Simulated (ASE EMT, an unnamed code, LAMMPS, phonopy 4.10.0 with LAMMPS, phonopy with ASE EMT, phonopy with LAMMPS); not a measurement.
# AlCu (Pm-3m): interatomic potentials against DFT phonons, part 4 of 5

Aim: how well do published interatomic potentials give the phonons of AlCu (Pm-3m)?

unnamed code; DFT LDA, scalar-relativistic, plane waves, PAW (first level; the others are named where they enter).

So far, highest frequency (cm⁻¹): step 8 (force constants by phonopy, LAMMPS angular-dependent potential (AlCu) (own cell)) 455; step 14 (from forces to phonons, LAMMPS analytic bond order (AlCu) (own cell)) 340.

### Step 18. From forces to phonons, LAMMPS EAM (Cai and Ye, AlCu) (own cell)

Level of this step: EAM (Cai and Ye, AlCu) interatomic potential (phonopy 4.10.0 with LAMMPS).

The input, phonons.py:

```python
import numpy as np
import phonopy

ph = phonopy.load('phonopy_disp.yaml', produce_fc=False, is_nac=False)
f = np.load('forces.npy')
ph.forces = f - f.mean(axis=1, keepdims=True)
ph.produce_force_constants()
ph.symmetrize_force_constants()
ph.run_mesh([4, 4, 4], is_gamma_center=True)
for q, w, x in zip(ph.mesh.qpoints, ph.mesh.weights, ph.mesh.frequencies):
    print('q', np.round(q, 4), 'weight', w, 'THz', np.round(x, 3))
ph.run_mesh([15, 15, 15], is_gamma_center=True)
ph.run_thermal_properties(temperatures=[100, 300], cutoff_frequency=0.05)
for t, F, S, C in zip(*ph.thermal_properties.thermal_properties):
    print(f'T {t:.0f} K  F {F:.3f} kJ/mol  S {S:.3f} J/K/mol  Cv {C:.3f} J/K/mol')
```

The run is started by

```bash
$ python phonons.py
```

The log of the run:

```text
q [0. 0. 0.] weight 1 THz [-0.     0.     0.     7.944  7.944  7.944]
q [0.25 0.   0.  ] weight 6 THz [2.725 2.725 3.215 7.435 7.435 8.002]
q [-0.5  0.   0. ] weight 3 THz [4.357 4.357 4.551 6.579 6.579 7.987]
q [0.25 0.25 0.  ] weight 12 THz [-0.688  3.495  4.416  7.069  7.377  8.451]
q [-0.5   0.25  0.  ] weight 12 THz [2.489 2.814 4.36  6.531 8.074 8.515]
q [-0.5 -0.5  0. ] weight 3 THz [-0.98  -0.98   4.363  6.482  8.891  8.891]
q [0.25 0.25 0.25] weight 8 THz [2.788 2.788 3.723 7.644 7.969 7.969]
q [-0.5   0.25  0.25] weight 12 THz [2.44  2.76  4.454 7.195 8.056 8.476]
q [-0.5  -0.5   0.25] weight 6 THz [2.835 2.835 4.451 7.161 8.444 8.444]
q [-0.5 -0.5 -0.5] weight 1 THz [4.536 4.536 4.536 7.747 7.747 7.747]
T 100 K  F 5.607 kJ/mol  S 21.974 J/K/mol  Cv 28.786 J/K/mol
T 300 K  F -3.543 kJ/mol  S 64.814 J/K/mol  Cv 45.740 J/K/mol
```

Numbers from this step:

```yaml
share_of_modes_beyond_3i_cm_minus1_on_the_dense_interpolated_mesh: 0.0117
lowest_frequency_on_the_path: -32.67 cm⁻¹
highest_optical_zone_centre_mode_no_lo_to_term: 265.0 cm⁻¹
lowest_optical_zone_centre_mode: 265.0 cm⁻¹
lowest_mode_on_the_q_mesh_acoustic_ones_at_the_zone_centre_apart: -32.67 cm⁻¹
```

No LO-TO term; unit eigenvectors of the mass-weighted matrix. Modes at Γ, with each element's share of the kinetic energy:

| mode | frequency (cm⁻¹) | symmetry | Al % | Cu % |
| --- | --- | --- | --- | --- |
| 1 | 0.0 | T1u | 30 | 70 |
| 2 | 0.0 | T1u | 30 | 70 |
| 3 | 0.0 | T1u | 30 | 70 |
| 4 | 265.0 | T1u | 70 | 30 |
| 5 | 265.0 | T1u | 70 | 30 |
| 6 | 265.0 | T1u | 70 | 30 |

Frequencies (cm⁻¹) at each irreducible wavevector; negative means imaginary. Frequencies by wavevector:

| q (fractions) | star | mode 1 | mode 2 | mode 3 | mode 4 | mode 5 | mode 6 |
| --- | --- | --- | --- | --- | --- | --- | --- |
| 0 0 0 | 1 | 0 | 0 | 0 | 265 | 265 | 265 |
| 0.25 0 0 | 6 | 90.88 | 90.88 | 107.2 | 248 | 248 | 266.9 |
| -0.5 0 0 | 3 | 145.3 | 145.3 | 151.8 | 219.4 | 219.4 | 266.4 |
| 0.25 0.25 0 | 12 | -22.95 | 116.6 | 147.3 | 235.8 | 246.1 | 281.9 |
| -0.5 0.25 0 | 12 | 83.01 | 93.85 | 145.4 | 217.8 | 269.3 | 284 |
| -0.5 -0.5 0 | 3 | -32.67 | -32.67 | 145.5 | 216.2 | 296.6 | 296.6 |
| 0.25 0.25 0.25 | 8 | 93.01 | 93.01 | 124.2 | 255 | 265.8 | 265.8 |
| -0.5 0.25 0.25 | 12 | 81.4 | 92.06 | 148.6 | 240 | 268.7 | 282.7 |
| -0.5 -0.5 0.25 | 6 | 94.55 | 94.55 | 148.5 | 238.8 | 281.7 | 281.7 |
| -0.5 -0.5 -0.5 | 1 | 151.3 | 151.3 | 151.3 | 258.4 | 258.4 | 258.4 |

The thermal lines of the log leave the imaginary modes out and are not taken as results.

The highest optical mode at Γ goes from 259 cm⁻¹ in the first level to 265 cm⁻¹, in a cell 11.2 % larger. The lowest mode on the 4×4×4 mesh, acoustic ones at Γ apart, is imaginary, 33i cm⁻¹.

### Step 19. Side by side: unnamed-code LDA and LAMMPS EAM (Cai and Ye, AlCu) (own cell)

Worked out from the results:

- root-mean-square difference: 6.4 cm⁻¹
- largest difference: 6.4 cm⁻¹
- root-mean-square difference on the path: 29 cm⁻¹
- largest difference on the path: 91.7 cm⁻¹

Optical modes, paired by symmetry label. Frequencies side by side, by row:

| q (reciprocal lattice) | mode | unnamed-code LDA (cm⁻¹) | LAMMPS EAM (Cai and Ye, AlCu) (own cell) (cm⁻¹) |
| --- | --- | --- | --- |
| 0 0 0 | 4 | 258.6 | 265 |
| 0 0 0 | 5 | 258.6 | 265 |
| 0 0 0 | 6 | 258.6 | 265 |

Lines: unnamed-code LDA. The phonon branches at the labelled points (cm⁻¹):

| point | branch 1 | branch 2 | branch 3 | branch 4 | branch 5 | branch 6 |
| --- | --- | --- | --- | --- | --- | --- |
| Γ | 0 | 0 | 0 | 259 | 259 | 259 |
| X | 133 | 133 | 158 | 235 | 235 | 336 |
| M | 59 | 59 | 160 | 243 | 328 | 328 |
| Γ | 0 | 0 | 0 | 259 | 259 | 259 |
| R | 109 | 109 | 109 | 289 | 289 | 289 |
| X | 133 | 133 | 158 | 235 | 235 | 336 |
| R | 109 | 109 | 109 | 289 | 289 | 289 |
| M | 59 | 59 | 160 | 243 | 328 | 328 |

The same for LAMMPS EAM (Cai and Ye, AlCu) (own cell):

| point | branch 1 | branch 2 | branch 3 | branch 4 | branch 5 | branch 6 |
| --- | --- | --- | --- | --- | --- | --- |
| Γ | 0 | 0 | 0 | 265 | 265 | 265 |
| X | 145 | 145 | 152 | 220 | 220 | 266 |
| M | -33 | -33 | 146 | 216 | 297 | 297 |
| Γ | 0 | 0 | 0 | 265 | 265 | 265 |
| R | 151 | 151 | 151 | 258 | 258 | 258 |
| X | 145 | 145 | 152 | 220 | 220 | 266 |
| R | 151 | 151 | 151 | 258 | 258 | 258 |
| M | -33 | -33 | 146 | 216 | 297 | 297 |

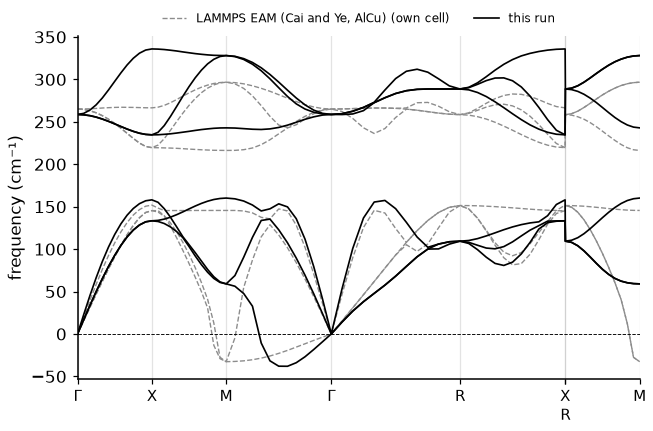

Phonon branches along the path; dashed: LAMMPS EAM (Cai and Ye, AlCu) (own cell).

Differences on the mesh leave out the acoustic modes at Γ and count each listed wavevector once.

The two meshes share Γ alone, where the optical modes differ by 6.4 cm⁻¹ at most; along the path, away from Γ and branch by branch, the interpolated bands part by up to 92 cm⁻¹.

### Step 20. The level's own cell, LAMMPS MEAM (Jelinek, AlSiMgCuFe)

A level has its own equilibrium cell, which is sought here; levels that aren't relaxed below take the first one's cell. A fitted potential has no electrons, so forces cost next to nothing and the supercell can be larger; its curvature is only as good as its fit.

This step: MEAM (Jelinek, AlSiMgCuFe) interatomic potential (LAMMPS 22 Jul 2025).

The input, relax.py:

```python
import os
import numpy as np
from ase.io import read, write
from ase.calculators.lammpslib import LAMMPSlib
from ase.constraints import FixSymmetry
from ase.optimize import BFGS
from ase.filters import FrechetCellFilter

def calculator(label):
    return LAMMPSlib(lmpcmds=['pair_style meam', 'pair_coeff * * library.meam AlS SiS MgS CuS FeS AlSiMgCuFe.meam AlS CuS'],
                     atom_types={'Al': 1, 'Cu': 2}, lammps_header=['units metal', 'atom_style atomic', 'atom_modify map array sort 0 0'], log_file=label + '.lammps', keep_alive=True)

atoms = read('POSCAR')
atoms.set_constraint(FixSymmetry(atoms, symprec=1e-3))
atoms.calc = calculator('relax')
opt = BFGS(FrechetCellFilter(atoms), trajectory='relax.traj')
if not opt.run(fmax=0.002, steps=80):
    raise RuntimeError('relaxation not converged')
print('cell', atoms.cell.cellpar().round(4), 'volume per atom', round(atoms.get_volume() / len(atoms), 4))
```

The input, POSCAR:

```
Al Cu
 1.0000000000000000
     2.9224858520123549   -0.0000000000000000    0.0000000000000000
    -0.0000000000000000    2.9224858520123549    0.0000000000000000
     0.0000000000000000    0.0000000000000000    2.9224858520123549
 Al  Cu 
   1   1
Direct
  0.0000000000000000  0.0000000000000000 -0.0000000000000000
  0.5000000000000000  0.5000000000000000  0.5000000000000000
```

The run is started by

```bash
$ python relax.py
```

The log of the run:

```text
[clock times left out]
Step          Energy          fmax
BFGS:    0       -7.122940        1.383107
BFGS:    1       -7.194187        1.024188
BFGS:    2       -7.287834        0.109648
BFGS:    3       -7.289049        0.010533
BFGS:    4       -7.289061        0.000129
cell [ 3.0473  3.0473  3.0473 90.     90.     90.    ] volume per atom 14.1482
```

Relaxation path:

| step | energy less that of the first step (eV) | volume (Å³) |
| --- | --- | --- |
| 1 | 0.0000 | 24.96 |
| 2 | -0.0712 | 25.71 |
| 3 | -0.1649 | 27.98 |
| 4 | -0.1661 | 28.27 |
| 5 | -0.1661 | 28.30 |

| conventional cell, symmetrised | before | after | change |
| --- | --- | --- | --- |
| a (Å) | 2.922 | 3.047 | +4.3 % |
| b (Å) | 2.922 | 3.047 | +4.3 % |
| c (Å) | 2.922 | 3.047 | +4.3 % |
| volume (Å³/atom) | 12.48 | 14.15 | +13.4 % |

Final coordinates:

```xyz
2
Lattice="3.0473 0.0000 0.0000 0.0000 3.0473 0.0000 0.0000 0.0000 3.0473" Properties=species:S:1:pos:R:3 pbc="T T T"
Al    0.0000    0.0000    0.0000
Cu    1.5236    1.5236    1.5236
```

Numbers from this step:

```yaml
volume_per_atom: 14.15 Å³
```

Its volume is 13.4 % above that of the first level.

### Step 21. Displaced cells, LAMMPS MEAM (Jelinek, AlSiMgCuFe) (own cell)

The input, forces.py:

```python
import os
import numpy as np
from ase.io import read, write
from ase.calculators.lammpslib import LAMMPSlib
from glob import glob

def calculator(label):
    return LAMMPSlib(lmpcmds=['pair_style meam', 'pair_coeff * * library.meam AlS SiS MgS CuS FeS AlSiMgCuFe.meam AlS CuS'],
                     atom_types={'Al': 1, 'Cu': 2}, lammps_header=['units metal', 'atom_style atomic', 'atom_modify map array sort 0 0'], log_file=label + '.lammps', keep_alive=True)

forces = []
for name in sorted(glob('POSCAR-*')):
    atoms = read(name, format='vasp')
    atoms.calc = calculator(name.replace('POSCAR', 'disp'))
    forces.append(atoms.get_forces())
    print(name, 'energy', round(atoms.get_potential_energy(), 6), 'eV  largest force', round(float(abs(forces[-1]).max()), 5), 'eV/A', flush=True)
np.save('forces.npy', np.array(forces))
```

The input, POSCAR:

```
Al Cu
 1.0000000000000000
     3.0472637999999996    0.0000000000000000    0.0000000000000000
     0.0000000000000000    3.0472637999999996    0.0000000000000000
     0.0000000000000000    0.0000000000000000    3.0472637999999996
 Al  Cu 
   1   1
Direct
  0.0000000000000000  0.0000000000000000  0.0000000000000000
  0.4999999999999999  0.4999999999999999  0.4999999999999999
```

The input, displace.py:

```python
import phonopy
from phonopy.interface.calculator import read_crystal_structure, write_supercells_with_displacements

cell, info = read_crystal_structure('POSCAR', interface_mode='vasp')
ph = phonopy.Phonopy(cell, supercell_matrix=[4, 4, 4], primitive_matrix='P')
ph.generate_displacements(distance=0.03)
write_supercells_with_displacements('vasp', ph.supercell, ph.supercells_with_displacements)
ph.save('phonopy_disp.yaml')
print(len(ph.supercells_with_displacements), 'displaced supercells of', len(ph.supercell), 'atoms')
```

The run is started by

```bash
$ python displace.py
$ python forces.py
```

The log of the run:

```text
POSCAR-001 energy -466.496639 eV  largest force 0.21644 eV/A
POSCAR-002 energy -466.496987 eV  largest force 0.19318 eV/A
```

The largest force components lie between 0.19 and 0.22 eV/Å.

### Step 22. Force constants by phonopy, LAMMPS MEAM (Jelinek, AlSiMgCuFe) (own cell)

phonons.py is that of step 18.

The run is started by

```bash
$ python phonons.py
```

The log of the run:

```text
q [0. 0. 0.] weight 1 THz [-0.    -0.     0.     8.807  8.807  8.807]
q [0.25 0.   0.  ] weight 6 THz [2.746 2.746 3.601 7.819 7.819 8.45 ]
q [-0.5  0.   0. ] weight 3 THz [4.83  4.83  5.051 6.352 6.352 8.722]
q [0.25 0.25 0.  ] weight 12 THz [1.939 3.785 4.971 7.409 7.925 9.384]
q [-0.5   0.25  0.  ] weight 12 THz [ 3.622  3.704  4.805  7.11   9.322 10.309]
q [-0.5 -0.5  0. ] weight 3 THz [ 3.214  3.214  4.781  8.041 11.588 11.588]
q [0.25 0.25 0.25] weight 8 THz [3.28  3.28  4.529 8.232 8.232 8.89 ]
q [-0.5   0.25  0.25] weight 12 THz [3.659 3.867 4.942 6.69  9.385 9.868]
q [-0.5  -0.5   0.25] weight 6 THz [3.766 3.766 4.882 7.204 9.659 9.659]
q [-0.5 -0.5 -0.5] weight 1 THz [4.982 4.982 4.982 7.038 7.038 7.038]
T 100 K  F 6.845 kJ/mol  S 16.502 J/K/mol  Cv 26.259 J/K/mol
T 300 K  F -0.992 kJ/mol  S 57.843 J/K/mol  Cv 45.481 J/K/mol
```

Worked out from the results:

```
share of modes beyond 3i cm⁻¹ on the dense interpolated mesh       : 0
mean frequency                                                     : 206.4 cm⁻¹
Debye temperature (second moment)                                  : 416 K
logarithmic mean frequency                                         : 186.1 cm⁻¹
lowest frequency on the path                                       : 0 cm⁻¹
highest optical zone-centre mode (no LO-TO term)                   : 293.8 cm⁻¹
lowest optical zone-centre mode                                    : 293.8 cm⁻¹
lowest mode on the q mesh (acoustic ones at the zone centre apart) : 64.68 cm⁻¹
zero-point energy per atom                                         : 38.39 meV
heat capacity at 300 K                                             : 22.74 J/(mol atoms K)
vibrational entropy at 300 K                                       : 28.93 J/(mol atoms K)
```

No LO-TO term; unit eigenvectors of the mass-weighted matrix. The modes at Γ (shares of kinetic energy by element, %):

| mode | frequency (cm⁻¹) | symmetry | Al % | Cu % |
| --- | --- | --- | --- | --- |
| 1 | 0.0 | T1u | 30 | 70 |
| 2 | 0.0 | T1u | 30 | 70 |
| 3 | 0.0 | T1u | 30 | 70 |
| 4 | 293.8 | T1u | 70 | 30 |
| 5 | 293.8 | T1u | 70 | 30 |
| 6 | 293.8 | T1u | 70 | 30 |

Frequencies (cm⁻¹) at each irreducible wavevector; negative means imaginary. Frequencies by wavevector:

| q (fractions) | star | mode 1 | mode 2 | mode 3 | mode 4 | mode 5 | mode 6 |
| --- | --- | --- | --- | --- | --- | --- | --- |
| 0 0 0 | 1 | 0 | 0 | 0 | 293.8 | 293.8 | 293.8 |
| 0.25 0 0 | 6 | 91.6 | 91.6 | 120.1 | 260.8 | 260.8 | 281.9 |
| -0.5 0 0 | 3 | 161.1 | 161.1 | 168.5 | 211.9 | 211.9 | 290.9 |
| 0.25 0.25 0 | 12 | 64.68 | 126.2 | 165.8 | 247.1 | 264.4 | 313 |
| -0.5 0.25 0 | 12 | 120.8 | 123.5 | 160.3 | 237.2 | 311 | 343.9 |
| -0.5 -0.5 0 | 3 | 107.2 | 107.2 | 159.5 | 268.2 | 386.5 | 386.5 |
| 0.25 0.25 0.25 | 8 | 109.4 | 109.4 | 151.1 | 274.6 | 274.6 | 296.5 |
| -0.5 0.25 0.25 | 12 | 122 | 129 | 164.9 | 223.2 | 313.1 | 329.2 |
| -0.5 -0.5 0.25 | 6 | 125.6 | 125.6 | 162.9 | 240.3 | 322.2 | 322.2 |
| -0.5 -0.5 -0.5 | 1 | 166.2 | 166.2 | 166.2 | 234.8 | 234.8 | 234.8 |

The highest optical mode at Γ goes from 259 cm⁻¹ in the first level to 294 cm⁻¹, in a cell 13.4 % larger.

### Step 23. Side by side: unnamed-code LDA and LAMMPS MEAM (Jelinek, AlSiMgCuFe) (own cell)

Numbers from this step:

| Property | Result |
| --- | --- |
| root-mean-square difference | 35.2 cm⁻¹ |
| largest difference | 35.2 cm⁻¹ |
| root-mean-square difference on the path | 32.9 cm⁻¹ |
| largest difference on the path | 109.4 cm⁻¹ |

Optical modes, paired by symmetry label. Frequencies side by side, by row:

| q (reciprocal lattice) | mode | unnamed-code LDA (cm⁻¹) | LAMMPS MEAM (Jelinek, AlSiMgCuFe) (own cell) (cm⁻¹) |
| --- | --- | --- | --- |
| 0 0 0 | 4 | 258.6 | 293.8 |
| 0 0 0 | 5 | 258.6 | 293.8 |
| 0 0 0 | 6 | 258.6 | 293.8 |

Lines: unnamed-code LDA. The phonon branches at the labelled points (cm⁻¹):

| point | branch 1 | branch 2 | branch 3 | branch 4 | branch 5 | branch 6 |
| --- | --- | --- | --- | --- | --- | --- |
| Γ | 0 | 0 | 0 | 259 | 259 | 259 |
| X | 133 | 133 | 158 | 235 | 235 | 336 |
| M | 59 | 59 | 160 | 243 | 328 | 328 |
| Γ | 0 | 0 | 0 | 259 | 259 | 259 |
| R | 109 | 109 | 109 | 289 | 289 | 289 |
| X | 133 | 133 | 158 | 235 | 235 | 336 |
| R | 109 | 109 | 109 | 289 | 289 | 289 |
| M | 59 | 59 | 160 | 243 | 328 | 328 |

The same for LAMMPS MEAM (Jelinek, AlSiMgCuFe) (own cell):

| point | branch 1 | branch 2 | branch 3 | branch 4 | branch 5 | branch 6 |
| --- | --- | --- | --- | --- | --- | --- |
| Γ | 0 | 0 | 0 | 294 | 294 | 294 |
| X | 161 | 161 | 168 | 212 | 212 | 291 |
| M | 107 | 107 | 160 | 268 | 386 | 386 |
| Γ | 0 | 0 | 0 | 294 | 294 | 294 |
| R | 166 | 166 | 166 | 235 | 235 | 235 |
| X | 161 | 161 | 168 | 212 | 212 | 291 |
| R | 166 | 166 | 166 | 235 | 235 | 235 |
| M | 107 | 107 | 160 | 268 | 386 | 386 |

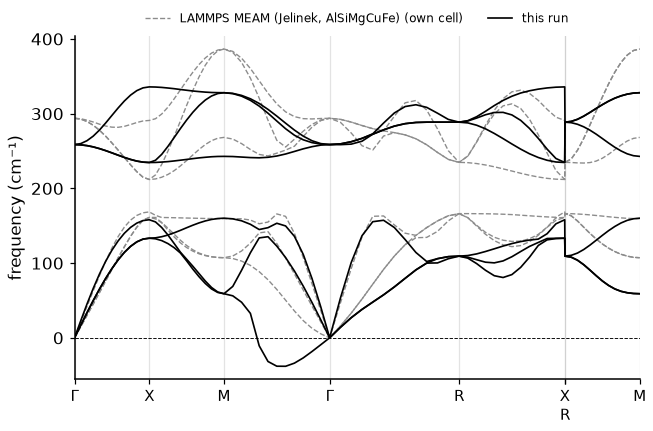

Phonon branches along the path; dashed: LAMMPS MEAM (Jelinek, AlSiMgCuFe) (own cell).

Differences on the mesh leave out the acoustic modes at Γ and count each listed wavevector once.

The two meshes share Γ alone, where the optical modes differ by 35.2 cm⁻¹ at most; along the path, away from Γ and branch by branch, the interpolated bands part by up to 109 cm⁻¹.

### Step 24. The level's own cell, ASE EMT EMT

A level has its own equilibrium cell, which is sought here; levels that aren't relaxed below take the first one's cell. A fitted potential has no electrons, so forces cost next to nothing and the supercell can be larger; its curvature is only as good as its fit.

This step: effective-medium theory potential (ASE EMT 3.29).

The input, relax.py:

```python
import os
import numpy as np
from ase.io import read, write
from ase.calculators.emt import EMT
from ase.constraints import FixSymmetry
from ase.optimize import BFGS
from ase.filters import FrechetCellFilter

def calculator(label):
    return EMT()

atoms = read('POSCAR')
atoms.set_constraint(FixSymmetry(atoms, symprec=1e-3))
atoms.calc = calculator('relax')
opt = BFGS(FrechetCellFilter(atoms), trajectory='relax.traj')
if not opt.run(fmax=0.002, steps=80):
    raise RuntimeError('relaxation not converged')
print('cell', atoms.cell.cellpar().round(4), 'volume per atom', round(atoms.get_volume() / len(atoms), 4))
```

The input, POSCAR:

```
Al Cu
 1.0000000000000000
     2.9224858520123549   -0.0000000000000000    0.0000000000000000
    -0.0000000000000000    2.9224858520123549    0.0000000000000000
     0.0000000000000000    0.0000000000000000    2.9224858520123549
 Al  Cu 
   1   1
Direct
  0.0000000000000000  0.0000000000000000 -0.0000000000000000
  0.5000000000000000  0.5000000000000000  0.5000000000000000
```

The run is started by

```bash
$ OMP_NUM_THREADS=2 python relax.py
```

The log of the run:

```text
[clock times left out]
Step          Energy          fmax
BFGS:    0        0.431577        0.848563
BFGS:    1        0.402952        0.726137
BFGS:    2        0.321715        0.027146
BFGS:    3        0.321606        0.001274
cell [ 3.0521  3.0521  3.0521 90.     90.     90.    ] volume per atom 14.2162
```

Step by step:

| step | energy less that of the first step (eV) | volume (Å³) |
| --- | --- | --- |
| 1 | 0.0000 | 24.96 |
| 2 | -0.0286 | 25.42 |
| 3 | -0.1099 | 28.31 |
| 4 | -0.1100 | 28.43 |

| conventional cell, symmetrised | before | after | change |
| --- | --- | --- | --- |
| a (Å) | 2.922 | 3.052 | +4.4 % |
| b (Å) | 2.922 | 3.052 | +4.4 % |
| c (Å) | 2.922 | 3.052 | +4.4 % |
| volume (Å³/atom) | 12.48 | 14.22 | +13.9 % |

The relaxed structure:

```xyz
2
Lattice="3.0521 0.0000 0.0000 0.0000 3.0521 0.0000 0.0000 0.0000 3.0521" Properties=species:S:1:pos:R:3 pbc="T T T"
Al    0.0000    0.0000    0.0000
Cu    1.5261    1.5261    1.5261
```

Worked out from the results:

* volume per atom: 14.22 Å³

Its volume is 13.9 % above that of the first level.

### Step 25. Forces on displaced supercells, ASE EMT EMT (own cell)

The input, forces.py:

```python
import os
import numpy as np
from ase.io import read, write
from ase.calculators.emt import EMT
from glob import glob

def calculator(label):
    return EMT()

forces = []
for name in sorted(glob('POSCAR-*')):
    atoms = read(name, format='vasp')
    atoms.calc = calculator(name.replace('POSCAR', 'disp'))
    forces.append(atoms.get_forces())
    print(name, 'energy', round(atoms.get_potential_energy(), 6), 'eV  largest force', round(float(abs(forces[-1]).max()), 5), 'eV/A', flush=True)
np.save('forces.npy', np.array(forces))
```

The input, POSCAR:

```
Al Cu
 1.0000000000000000
     3.0521373000000014    0.0000000000000000    0.0000000000000000
     0.0000000000000000    3.0521373000000014    0.0000000000000000
     0.0000000000000000    0.0000000000000000    3.0521373000000014
 Al  Cu 
   1   1
Direct
  0.0000000000000000  0.0000000000000000  0.0000000000000000
  0.5000000000000000  0.5000000000000000  0.5000000000000000
```

displace.py is that of step 21.

The run is started by

```bash
$ python displace.py
$ OMP_NUM_THREADS=2 python forces.py
```

The log of the run:

```text
POSCAR-001 energy 20.585266 eV  largest force 0.16366 eV/A
POSCAR-002 energy 20.584694 eV  largest force 0.12554 eV/A
```

The largest force components lie between 0.13 and 0.16 eV/Å.

[end of part 4 of 5]

[Host names and launcher messages were left out of these logs when they were recorded.]

[Logs are printed without paths, hosts, clocks, repeated set-up lines and the standing remarks that a program may print on its own settings, such as how far it seeks lower states.]

[Hosts, paths, dates, database ids (printed as entryN), source tags and the programs' standing remarks are cut or masked in the printed files.]
